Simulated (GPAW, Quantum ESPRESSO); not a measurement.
# TiS2 (P-3m1): the S K absorption edge, part 2 of 4

Do two independent programs agree on the S K edge of TiS2 (P-3m1)? The same cell and functional are run with XSpectra and with GPAW.

Quantum ESPRESSO 7.5 and GPAW 26.7.0; core-hole supercells, plane-wave PAW LDA.

So far. Step 2 (The field without a hole (Quantum ESPRESSO)): The mesh shows no gap, so the system is treated as a metal and the core electron is put at the Fermi level (neutral cell). Step 3 (Spectrum without a core hole, S atom 2 (Quantum …): Main maxima below 24 eV (height): 1.5 eV (1.40), 3.3 eV (2.07), 9.6 eV (1.39), 11.6 eV (1.64), 21.5 eV (1.30) and 23.0 eV (1.25).

The database entry behind the starting cell is an old determination (1949), so it need not match the best structure at ambient conditions.

## (6) The atom with a core hole (Quantum ESPRESSO)

Level of this step: all-electron atom with a core hole and its PAW potential, LDA, scalar-relativistic (Quantum ESPRESSO).

The frozen core must hold the hole, so the absorber gets a data set of its own.

File S.lda-nl-kjpaw-1sch.ld1.in:

```
&input
   title='S', zed=16., rel=1, iswitch=3, dft='PZ',
   config='1s1 2s2 2p6 3s2 3p5 3d-1'
/
&inputp
   file_pseudopw='S.lda-nl-kjpaw-1sch.UPF', author='',
   lpaw=.true.,
   pseudotype=3,
   lloc=2,
   which_augfun='PSQ',
   rmatch_augfun_nc=.true.,
   nlcc=.true.,
   new_core_ps=.true.,
   rcore=1.5,
   tm=.true.,
   zval=7,
   lgipaw_reconstruction=.true., use_paw_as_gipaw=.true.
/
5
3S  1  0  2.00  0.00  1.50  1.70  0.0
3S  1  0  0.00  6.00  1.50  1.70  0.0
3P  2  1  5.00  0.00  1.50  1.70  0.0
3P  2  1  0.00  3.00  1.50  1.70  0.0
3D  3  2  0.00  1.50  1.60  1.60  0.0
```

Command:

```
> ld1.x < S.lda-nl-kjpaw-1sch.ld1.in > S.lda-nl-kjpaw-1sch.ld1.out
```

The program printed:

```text
     [... banner and references ...]
PAW data will be used for GIPAW calculation
     --------------------------- All-electron run ----------------------------

     S
     scalar relativistic calculation

     atomic number is 16.00
     dft =PZ   lsd =0 sic =0 latt =0  beta=0.20 tr2=1.0E-14
     Exchange-correlation= PZ
                           (   1   1   0   0   0   0   0)
     mesh =1151 r(mesh) =  99.72449 a.u. xmin = -7.00 dx = 0.01250
     1 Ry =  13.60569312 eV, c = 137.03599908

     n l     nl                  e(Ry)          e(Ha)          e(eV)
     1 0     1S 1( 1.00)      -188.2481       -94.1240     -2561.2453
     2 0     2S 1( 2.00)       -17.7543        -8.8771      -241.5591
     2 1     2P 1( 6.00)       -14.1126        -7.0563      -192.0117
[...]
final scf error:  5.9E-15 reached in  31 iterations

     Etot =    -614.015646 Ry,    -307.007823 Ha,   -8354.108453 eV

     Ekin =     615.127413 Ry,     307.563707 Ha,    8369.234816 eV
     Encl =   -1500.848416 Ry,    -750.424208 Ha,  -20420.082973 eV
     Eh   =     312.508739 Ry,     156.254369 Ha,    4251.897998 eV
     Exc  =     -40.803382 Ry,     -20.401691 Ha,    -555.158293 eV

     normalization and overlap integrals

     s(1S/1S) =  1.000000  <r> =   0.0954  <r2> =    0.0122  r(max) =   0.0625
     s(1S/2S) = -0.001135
     s(1S/3S) = -0.000363
     s(2S/2S) =  1.000000  <r> =   0.4577  <r2> =    0.2488  r(max) =   0.3734
     s(2S/3S) = -0.000195
     s(2P/2P) =  1.000000  <r> =   0.4094  <r2> =    0.2087  r(max) =   0.3019
     s(2P/3P) = -0.000144
     s(3S/3S) =  1.000000  <r> =   1.5705  <r2> =    2.8774  r(max) =   1.3033
     s(3P/3P) =  1.000000  <r> =   1.8394  <r2> =    4.0846  r(max) =   1.4225

[...]
final scf error:  5.9E-15 reached in  31 iterations

     Etot =    -614.015646 Ry,    -307.007823 Ha,   -8354.108453 eV

     Ekin =     615.127413 Ry,     307.563707 Ha,    8369.234816 eV
     Encl =   -1500.848416 Ry,    -750.424208 Ha,  -20420.082973 eV
     Eh   =     312.508739 Ry,     156.254369 Ha,    4251.897998 eV
     Exc  =     -40.803382 Ry,     -20.401691 Ha,    -555.158293 eV

     normalization and overlap integrals

     s(1S/1S) =  1.000000  <r> =   0.0954  <r2> =    0.0122  r(max) =   0.0625
     s(1S/2S) = -0.001135
     s(1S/3S) = -0.000363
     s(2S/2S) =  1.000000  <r> =   0.4577  <r2> =    0.2488  r(max) =   0.3734
     s(2S/3S) = -0.000195
     s(2P/2P) =  1.000000  <r> =   0.4094  <r2> =    0.2087  r(max) =   0.3019
     s(2P/3P) = -0.000144
     s(3S/3S) =  1.000000  <r> =   1.5705  <r2> =    2.8774  r(max) =   1.3033
     s(3P/3P) =  1.000000  <r> =   1.8394  <r2> =    4.0846  r(max) =   1.4225

     ------------------------ End of All-electron run ------------------------

     ---------------------- Testing the pseudopotential ----------------------

     S
     scalar relativistic calculation

     atomic number is 16.00   valence charge is  7.00
     dft = SLA  PZ   NOGX NOGC   lsd =0 sic =0 latt =0  beta=0.20 tr2=1.0E-14
     mesh =1151 r(mesh) =  99.72449 xmin = -7.00 dx = 0.01250

     n l     nl             e AE (Ry)        e PS (Ry)    De AE-PS (Ry)
     1 0     3S   1( 2.00)       -1.45077       -1.45078        0.00000
     2 1     3P   1( 5.00)       -0.64806       -0.64807        0.00000

     eps = 1.5E-17  iter =  4

     Etot =    -614.015646 Ry,    -307.007823 Ha,   -8354.108453 eV
     Etotps =   -63.747696 Ry,     -31.873848 Ha,    -867.331583 eV

     Ekin =      38.094790 Ry,      19.047395 Ha,     518.306018 eV
     Encl =     -86.334792 Ry,     -43.167396 Ha,   -1174.644681 eV
     Ehrt =      25.295685 Ry,      12.647842 Ha,     344.165322 eV
     Ecxc =     -40.803378 Ry,     -20.401689 Ha,    -555.158243 eV
     (Ecc =      -0.176558 Ry,      -0.088279 Ha,      -2.402190 eV)

     ---------------------- End of pseudopotential test ----------------------
```

Elapsed: 0.66 s, on 1 MPI rank of Arm Neoverse V2, shared host; peak memory 0.12 GiB.

Removing the core electron and adding it to the valence shell costs the free atom 2471.4 eV.

## (7) Supercell with XCH, S atom 2 (Quantum ESPRESSO)

The holes are 5.9 Å apart. The excited electron is kept in the cell, where it fills the lowest empty states and screens the hole.

File scf.in:

```
&control
   calculation='scf', prefix='x', pseudo_dir='../pp', outdir='tmp', tprnfor=.true.
/
&system
   ibrav=0, nat=9, ntyp=3, nbnd=45
   ecutwfc=52, ecutrho=560
   occupations='smearing', smearing='mv', degauss=0.015
/
&electrons
   conv_thr=9.0e-08, electron_maxstep=120
   mixing_beta=0.5
/
ATOMIC_SPECIES
Ti 1.0 Ti.lda-spn-kjpaw.UPF
S0 1.0 S.lda-nl-kjpaw-1sch.UPF
S 1.0 S.lda-nl-kjpaw.UPF
CELL_PARAMETERS angstrom
  0.00000000 -5.90975736 0.00000000
  5.11800000 -2.95487868 0.00000000
  -1.70600000 2.95487868 5.69500000
ATOMIC_POSITIONS crystal
Ti   0.00000000 0.00000000 0.00000000
Ti   0.33333333 0.33333333 0.00000000
Ti   0.66666667 0.66666667 0.00000000
S0   0.91666667 0.58333333 0.75000000
S    0.25000000 0.91666667 0.75000000
S    0.58333333 0.25000000 0.75000000
S    0.75000000 0.08333333 0.25000000
S    0.08333333 0.41666667 0.25000000
S    0.41666667 0.75000000 0.25000000
K_POINTS automatic
5 5 5 0 0 0
```

Command:

```
> OMP_NUM_THREADS=1 mpirun --oversubscribe --bind-to none -np 4 pw.x -nk 4 -in scf.in > scf.out
```

The program printed:

```text
     [... banner and references ...]
[banner, memory and clock lines left out]
using ibrav=0 with symmetry is DISCOURAGED, use correct ibrav instead

     G-vector sticks info

     bravais-lattice index     =            0
     lattice parameter (alat)  =      11.1678  a.u.
     unit-cell volume          =    1162.4125 (a.u.)^3
     number of atoms/cell      =            9
     number of atomic types    =            3
     number of electrons       =        73.00
     number of Kohn-Sham states=           45
     kinetic-energy cutoff     =      52.0000  Ry
     charge density cutoff     =     560.0000  Ry
     scf convergence threshold =      9.0E-08
     mixing beta               =       0.5000
     number of iterations used =            8  plain     mixing
     Exchange-correlation= SLA  PZ   NOGX NOGC
                           (   1   1   0   0   0   0   0)

     celldm(1)=  11.167823  celldm(2)=   0.000000  celldm(3)=   0.000000
     celldm(4)=   0.000000  celldm(5)=   0.000000  celldm(6)=   0.000000

     crystal axes: (cart. coord. in units of alat)
               a(1) = (   0.000000  -1.000000   0.000000 )
               a(2) = (   0.866025  -0.500000   0.000000 )
               a(3) = (  -0.288675   0.500000   0.963661 )

     reciprocal axes: (cart. coord. in units 2 pi/alat)
               b(1) = ( -0.577350 -1.000000  0.345903 )
               b(2) = (  1.154701  0.000000  0.345903 )
               b(3) = (  0.000000  0.000000  1.037710 )

     PseudoPot. #1 for Ti:     Pseudo is Projector augmented-wave + core cor, Zval = 12.0

     ../pp/S.lda-nl-kjpaw-1sch.UPF
     Pseudo is Projector augmented-wave + core cor, Zval =  7.0
[...]
iteration # 14     ecut=    52.00 Ry     beta= 0.50
     Davidson diagonalization with overlap
     ethr =  2.40E-10,  avg # of iterations =  3.2

     End of self-consistent calculation

          k = 0.0000 0.0000 0.0000 (  7357 PWs)   bands (ev):

   -49.3069 -49.2924 -49.2924 -25.9683 -25.9417 -25.9417 -25.8990 -25.8351
   -25.8351 -25.8159 -25.7795 -25.7795  -8.0047  -5.5686  -4.2498  -4.0925
    -4.0856  -4.0856   1.6326   2.0195   2.0195   3.0717   3.3778   3.5495
     3.5495   4.2327   4.4563   4.4563   4.9062   4.9062   5.3562   5.3562
     5.4269   7.2973   7.3468   7.3468   8.1159   8.1159   8.4955   8.7869
     8.7869   9.0884   9.0993   9.0993   9.1370

     [... bands of 22 further k-points ...]

     the Fermi energy is     7.9204 ev

!    total energy              =    -923.87705533 Ry
     total all-electron energy =     -9707.105345 Ry
     estimated scf accuracy    <          5.6E-10 Ry
     smearing contrib. (-TS)   =      -0.00242466 Ry
     internal energy E=F+TS    =    -923.87463067 Ry

     The total energy is F=E-TS. E is the sum of the following terms:
     one-electron contribution =    -227.06960761 Ry
     hartree contribution      =     142.31899099 Ry
     xc contribution           =     -86.42297609 Ry
     ewald contribution        =    -313.98210927 Ry
     one-center paw contrib.   =    -438.71892869 Ry

     convergence has been achieved in  14 iterations

     Forces acting on atoms (cartesian axes, Ry/au):

     atom    1 type  1   force =     0.03760072   -0.02198407    0.02010491
     atom    2 type  1   force =    -0.03783912   -0.02157115    0.02010491
     atom    3 type  1   force =     0.00023840    0.04355521    0.02010491
[...]
atom    8 type  3   force =    -0.00214736   -0.00032963   -0.02127350
     atom    9 type  3   force =     0.00135915   -0.00169485   -0.02127350

     Total force =     0.094398     Total SCF correction =     0.000034

     XML data file, charge density, pseudopotentials, collected wavefunctions
```

Run time: 80 s. Hardware: 4 MPI ranks; peak memory 0.41 GiB; 5.3 min of CPU time.

Energy with the hole: -132071.896 eV, cores included.

## (8) Spectrum with XCH, S atom 2 (Quantum ESPRESSO)

The Lanczos recursion gives the spectrum without computing empty bands; each polarisation needs a run of its own on the full k mesh. xe0 is set between filled and empty states, and states below it are cut, here at the Fermi level, which holds the excited electron. The file of filecore holds the core orbital, taken from the hole-free data set.

File xspectra.in:

```
&input_xspectra
   calculation='xanes_dipole', edge='K'
   prefix='x', outdir='tmp', xiabs=2, xe0=7.9204
   xonly_plot=.false., x_save_file='xanes.sav'
   xniter=3000, xcheck_conv=20, xerror=0.005
   xcoordcrys=.false., xepsilon(1)=1, xepsilon(2)=0, xepsilon(3)=0
/
&plot
   xnepoint=413, xemin=-10, xemax=45, terminator=.true., cut_occ_states=.true.
   xgamma=0.4
/
&pseudos
   filecore='../S.wfc'
/
&cut_occ
   cut_desmooth=0.1, cut_stepl=0.05, cut_stepu=0.05, cut_ierror=1e-5
/
6 6 6 0 0 0
```

xspectra_1.in, as its differences from xspectra.in of step 8:

```diff
@@ -5,3 +5,3 @@
    xniter=3000, xcheck_conv=20, xerror=0.005
-   xcoordcrys=.false., xepsilon(1)=1, xepsilon(2)=0, xepsilon(3)=0
+   xcoordcrys=.false., xepsilon(1)=0, xepsilon(2)=0, xepsilon(3)=1
 /
```

Command:

```
> OMP_NUM_THREADS=1 mpirun --oversubscribe --bind-to none -np 4 xspectra.x -nk 4 -in xspectra.in > xspectra.out
```

The program printed:

```text
     [... banner and references ...]
Reading input_file

     calculation: xanes_dipole

     xepsilon  [cartesian coordinates]:   1.000000   0.000000   0.000000

     xonly_plot: FALSE
        => complete calculation: Lanczos + spectrum plot

     filecore (core-wavefunction file): ../S.wfc

     main plot parameters:
        cut_occ_states: TRUE
        gamma_mode:  constant
        -> using xgamma [eV]:  0.40
        xemin [eV]: -10.00
        xemax [eV]:  45.00
        xnepoint:  413
        xe0 [eV]:   7.920400 (energy zero read in input file)

     WARNING: variable ef_r is obsolete

                      Reading SCF save directory: x.save

     tmp/x.save/

     Exchange-correlation= PZ
                           (   1   1   0   0   0   0   0)

     G-vector sticks info

                           Getting the Fermi energy

     From SCF save directory:
        ehomo [eV]:    8.2819 (highest occupied level)
        elumo [eV]:    8.2965 (lowest occupied level)
        ef    [eV]:    8.2819

     -> ef (in eV) will be written in x_save_file

                           Energy zero of the spectrum

     -> ef will NOT be used as energy zero of the spectrum
       (because xe0 read in input file)

     G-vector sticks info

     bravais-lattice index     =            0
     lattice parameter (alat)  =      11.1678  a.u.
     unit-cell volume          =    1162.4125 (a.u.)^3
     number of atoms/cell      =            9
     number of atomic types    =            3
     number of electrons       =        73.00
     number of Kohn-Sham states=           45
     kinetic-energy cutoff     =      52.0000  Ry
     charge density cutoff     =     560.0000  Ry
     Exchange-correlation= PZ
                           (   1   1   0   0   0   0   0)

     celldm(1)=  11.167823  celldm(2)=   0.000000  celldm(3)=   0.000000
     celldm(4)=   0.000000  celldm(5)=   0.000000  celldm(6)=   0.000000

     crystal axes: (cart. coord. in units of alat)
               a(1) = (   0.000000  -1.000000   0.000000 )
               a(2) = (   0.866025  -0.500000   0.000000 )
               a(3) = (  -0.288675   0.500000   0.963661 )

     reciprocal axes: (cart. coord. in units 2 pi/alat)
               b(1) = ( -0.577350 -1.000000  0.345903 )
               b(2) = (  1.154701  0.000000  0.345903 )
               b(3) = (  0.000000  0.000000  1.037710 )

     PseudoPot. #1 for Ti:     Pseudo is Projector augmented-wave + core cor, Zval = 12.0

     ../pp/S.lda-nl-kjpaw-1sch.UPF
     Pseudo is Projector augmented-wave + core cor, Zval =  7.0
     Shape of augmentation charge: PSQ
     Using radial grid of 1151 points,  4 beta functions with:
                l(1) =   0
                l(2) =   0
                l(3) =   1
                l(4) =   1
     Q(r) pseudized with 0 coefficients

     ../pp/S.lda-nl-kjpaw.UPF
     Pseudo is Projector augmented-wave + core cor, Zval =  6.0
     Shape of augmentation charge: PSQ
     Using radial grid of 1151 points,  4 beta functions with:
                l(1) =   0
                l(2) =   0
                l(3) =   1
                l(4) =   1
     Q(r) pseudized with 0 coefficients

     atomic species   valence    mass     pseudopotential
     Ti               12.00     1.00000     Ti( 1.00)
     S0                7.00     1.00000     S ( 1.00)
     S                 6.00     1.00000     S ( 1.00)

      3 Sym. Ops. (no inversion) found

   Cartesian axes

     site n.     atom                  positions (alat units)
         1        Ti     tau(   1) = (   0.0000000   0.0000000   0.0000000  )
         2        Ti     tau(   2) = (   0.2886751  -0.5000000   0.0000000  )
         3        Ti     tau(   3) = (   0.5773503  -1.0000000   0.0000000  )
         4        S0     tau(   4) = (   0.2886751  -0.8333333   0.7227454  )
         5        S      tau(   5) = (   0.5773503  -0.3333333   0.7227454  )
         6        S      tau(   6) = (   0.0000000  -0.3333333   0.7227454  )
         7        S      tau(   7) = (  -0.0000000  -0.6666667   0.2409151  )
         8        S      tau(   8) = (   0.2886751  -0.1666667   0.2409151  )
         9        S      tau(   9) = (   0.5773503  -0.6666667   0.2409151  )

     number of k points=   216  Marzari-Vanderbilt smearing, width (Ry)=  0.0150

     Number of k-points >= 100: set verbosity='high' to print them.

     Dense  grid:   260181 G-vectors     FFT dimensions: (  90,  90,  96)

     Smooth grid:    58993 G-vectors     FFT dimensions: (  54,  54,  60)

     The potential is recalculated from file :
     tmp/x.save/charge-density

     Starting wfcs are   54 atomic wfcs
     Checking if some PAW data can be deallocated...

               Reading core wavefunction file for the absorbing atom

     ../S.wfc successfully read

                              Attributing the PAW radii
                     for the absorbing atom [units: Bohr radius]

        PAW proj 1: r_paw(l= 0)= 2.55  (1.5*r_cut)
        PAW proj 2: r_paw(l= 0)= 2.55  (1.5*r_cut)
        PAW proj 3: r_paw(l= 1)= 2.55  (1.5*r_cut)
        PAW proj 4: r_paw(l= 1)= 2.55  (1.5*r_cut)

        NB: The calculation will not necessary use all these r_paw values.
            - For a edge in the electric-dipole approximation,
              only the r_paw(l=1) values are used.
            - For a K edge in the electric-quadrupole approximation,
              only the r_paw(l=2) values are used.

            - For a L2 or L3 edge in the electric-quadrupole approximation,

              all projectors (s, p and d) are used.

     init_gipaw_1: projectors nearly linearly dependent:
     ntyp =  1, l/n1/n2 =  2 2 1  0.99072326

                          Starting XANES calculation
                     in the electric dipole approximation

     Method of calculation based on the Lanczos recursion algorithm
        - STEP 1: Construction of a kpoint-dependent Lanczos basis,
          in which the Hamiltonian is tridiagonal (each 'iter'
          corresponds to the calculation of one more Lanczos vector)
        - STEP 2: Calculation of the cross-section as a continued fraction
          averaged over the k-points.

     ... Begin STEP 1 ...

        Radial transition matrix element(s) used in the calculation of the
        initial vector of the Lanczos basis (|tilde{phi}_abs> normalized)
        | For PAW proj. (l=1) #1: radial matrix element =   0.020214495
        | For PAW proj. (l=1) #2: radial matrix element =   0.028470800

NB: the    54 k-point are not all listed below because npool=  4
        |-------------------------------------------------------------
        ! k-point #     1:  ( 0.0000,  0.0000,  0.0000),  0.0093,   1
        |-------------------------------------------------------------
 okvan= T
        |   Norm of the initial Lanczos vector: 0.19090208E-01
        |   Estimated error at iter     20:   1.00586952
        |   Estimated error at iter     40:   0.55272439
        |   Estimated error at iter     60:   0.29358900
        |   Estimated error at iter     80:   0.19190095
        |   Estimated error at iter    100:   0.17670787
[...]
!   => CONVERGED at iter    360 with error=  0.00124744
        |-------------------------------------------------------------
        ! k-point #     2:  ( 0.0000,  0.0000,  0.1730),  0.0093,   1
        |-------------------------------------------------------------
 okvan= T
        |   Norm of the initial Lanczos vector: 0.19090585E-01
[...]
!   => CONVERGED at iter    520 with error=  0.00121596
        |-------------------------------------------------------------
     [... 51 further k-points ...]
        ! k-point #    54:  ( 0.2887, -0.1667,  1.0377),  0.0093,   1
        |-------------------------------------------------------------
 okvan= T
        |   Norm of the initial Lanczos vector: 0.19090448E-01
[...]
|   Estimated error at iter    440:   0.01196359
        |   Estimated error at iter    460:   0.01692659
        |   Estimated error at iter    480:   0.00623209
        !   => CONVERGED at iter    500 with error=  0.00336159

     Results of STEP 1 successfully written in x_save_file
     x_save_file name:
     ->  xanes.sav
     x_save_file version:  2

     ... End STEP 1 ...

     ... Begin STEP 2 ...

     The spectrum is calculated using the following parameters:
        xe0 [eV]:    7.9204
        the occupied states are elimintate from the spectrum
        xemin [eV]: -10.00
        xemax [eV]:  45.00
        xnepoint:  413
        constant broadening parameter [eV]:    0.400
        Core level energy [eV]:  -2472.
         (from electron binding energy of neutral atoms in X-ray data booklet)

     Cross-section successfully written in xanes.dat

     ... End STEP 2 ...

                                END JOB XSpectra
```

The job ended after 6.9 min (4 MPI ranks; peak memory 0.32 GiB; 27 min of CPU time).

The S K spectrum, S atom 2, excited-electron core hole (neutral cell) (energy from the energy zero of the input (xe0, at the border of filled and empty states); intensity scaled to a mean of 1 over the first 20 eV; the points at xe0, where the cut of filled states can leave a spike, are interpolated; polarised curves are means over the symmetry-equivalent atoms):

```csv
E (eV),isotropic,ε ⊥ c,ε ∥ c
-2.0,0.06,0.06,0.06
-0.5,0.20,0.21,0.19
1.0,1.10,1.21,0.88
2.5,1.46,1.59,1.20
4.0,0.45,0.38,0.57
5.5,0.30,0.26,0.36
7.0,0.93,0.88,1.01
8.5,1.48,1.54,1.36
10.0,1.59,1.70,1.38
11.5,1.31,1.30,1.34
13.0,0.93,0.96,0.85
14.5,0.78,0.81,0.72
16.0,0.92,0.92,0.90
17.5,1.04,1.03,1.06
19.0,1.07,1.01,1.17
20.5,1.28,1.28,1.27
22.0,1.22,1.30,1.08
23.5,0.81,0.82,0.79
25.0,0.78,0.75,0.84
26.5,0.88,0.93,0.76
28.0,0.85,0.87,0.80
29.5,0.79,0.81,0.75
31.0,0.86,0.80,0.98
```

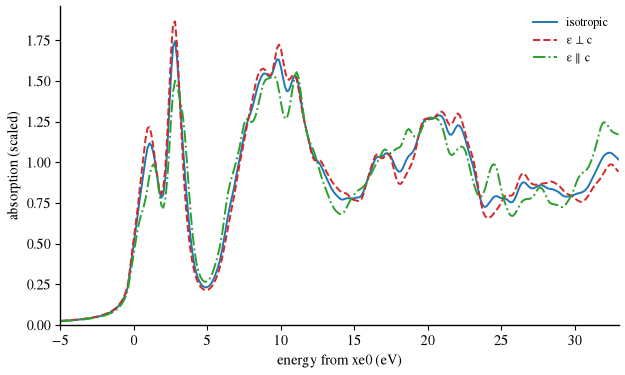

The S K edge, S atom 2, excited-electron core hole (neutral cell): main maxima at 2.8, 9.8 and 11.0 eV.

Main maxima below 24 eV (height): 1.1 eV (1.12), 2.8 eV (1.74), 9.8 eV (1.63), 11.0 eV (1.53), 20.8 eV (1.29) and 22.0 eV (1.23). 

The total-energy difference is 2473.22 eV. One term is added: -16.82 eV, since the hole is spin-paired here and a spin-polarised one costs that much less in the free atom (computed apart). The photon energy is then 2456.39 eV. The functional leaves an error in such absolute values: in the free atom LDA prices this hole 9.1 eV below PBE (computed apart), and PBE is itself good to a few eV.

[end of part 2 of 4]

[Banner, clock and machine lines of the logs are left out without a mark of their own.]

[Logs are printed without paths, hosts, clocks, repeated set-up lines and the standing remarks that a program may print on its own settings, such as how far it seeks lower states.]

[Hosts, paths, dates, database ids (printed as entryN), source tags and the programs' standing remarks are cut or masked in the printed files.]

[Lists of maxima count a maximum above −3 eV only where it reaches 4 % of the highest in the window and stands out from its surroundings by 2 % of it (1.5 % where it reaches 55 %); shoulders and weaker maxima are passed over, and of the rest the first, up to two pre-edge ones and the few strongest are named.]
